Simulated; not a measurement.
NaI

Input

```
crystal:
  lattice:
    - [4.7722534545, 0.0, -0.2386126727]
    - [0.0, 4.1018944388, 0.0]
    - [-0.3386889191, 0.0, 6.0286627605]
  atoms:
    - { symbol: Na, position: [0.25, 0.5, 0.2499880837] }
    - { symbol: Na, position: [0.75, 0.5, 0.7500119163] }
    - { symbol: I, position: [0.25, 0.0, 0.7499134626] }
    - { symbol: I, position: [0.75, 0.0, 0.2500865374] }
basis:
  ecutwfc: 520.0
kpoints:
  mp_grid: { grid: [6, 8, 4] }
hamiltonian:
  xc: pbe
  dispersion: d3bj
scf:
  occupations: { method: gaussian, width: 0.05 }
output:
  forces: true
  stress: true
  eigenvalues: true
  write_density: true
  write_potential: true
  elf: true
  volumetric_format: npy
```

Launched as:

```sh
dft run input.yaml --threads 1 --pin off --max-ram 2048MiB --backend cpu --events-out ev --progress --plain --runs-dir out
```

Space group P2/m; a structure from a database of computed crystals, not necessarily the ambient phase; changed on purpose from its base cell (engineering shear strain xz -0.1000, normal strain along z -0.1100); computed pressure about 2 GPa in this cell.

Level of theory: DFT PBE+D3(BJ), scalar-relativistic, plane waves, PAW.

Core electrons are frozen (PAW), and the valence fields are smoothed inside the atomic spheres.

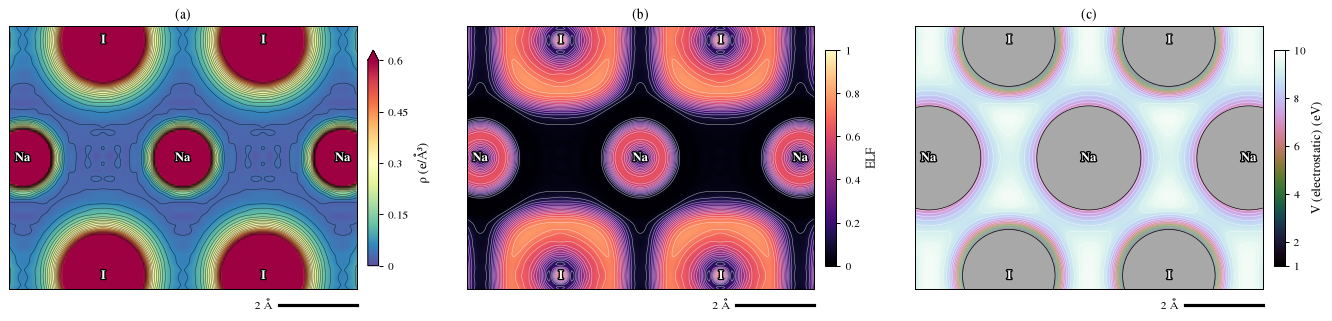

Figure 1. (a) valence pseudo-density; (b) ELF; (c) electrostatic potential (local pseudopotential plus Hartree) felt by an electron on the (100) plane of the calculation cell. Grey discs cover the atomic cores in the potential map.

**What do the fields say about this system?**

Atoms in the plane: Na and I.
Na–I (3.65 Å): the density is about 0.07 e/Å³ at the midpoint, with its minimum of 0.03 e/Å³ about 1.4 Å from Na; the ELF peaks at about 0.80 in the valence shell of I, 1.3 Å from its nucleus, and drops to about 0 between the two atoms (a closed-shell, largely ionic contact).
Between the atoms the lowest density in this plane is 0.01 e/Å³.
The features right at Na lie inside the PAW spheres, where the map follows smoothed inner orbitals and isn't to be read closely.
Outside the cores the potential energy rises away from the atoms and is highest about 2.0 Å from the nearest atoms; its zero is arbitrary.

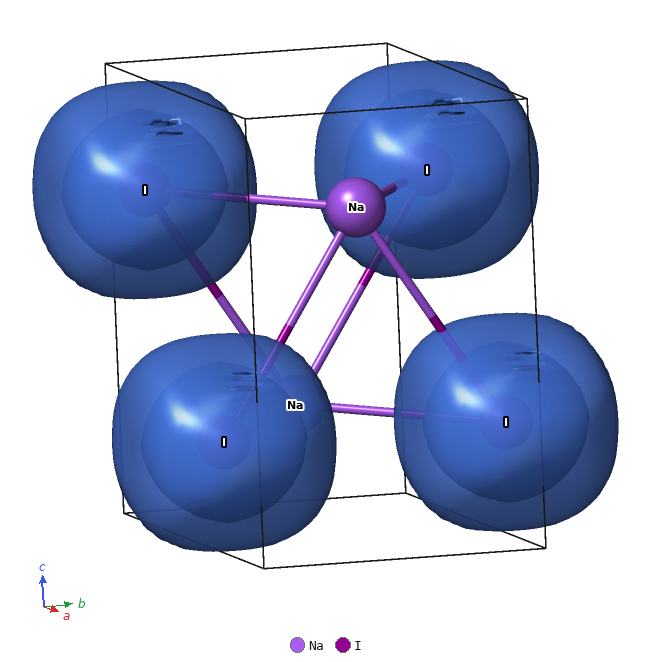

Figure 2. Isosurface of the electron localisation function at 0.7 (blue), seen slightly off an axis. Only the valence region is drawn (cores and ρ < 0.01 e/Å³ removed). Sticks mark near contacts.

**Describe the localisation domains.**

At this value the surface marks out two regions wrapped around I (the valence shell of each), counted in one cell of 4 atoms. Regions shared between cells count once. Profiles from the grid: Na–I (3.15 Å): the ELF peaks at about 0.80 in the valence shell of I, 1.3 Å from its nucleus, and falls to about 0 next to Na; a closed-shell, largely ionic contact.

**Does the calculation give a band gap?**

It is gapped, with a Kohn–Sham gap of 1.8 eV on the k-point mesh, an upper bound to the gap of this method.

Run time: the PBE+D3(BJ) single point behind this (4 atoms in its input) took 42 s of wall time on one thread of Arm Neoverse N1, with a peak memory of 0.51 GiB. The host was shared with other jobs. The program was a development build.
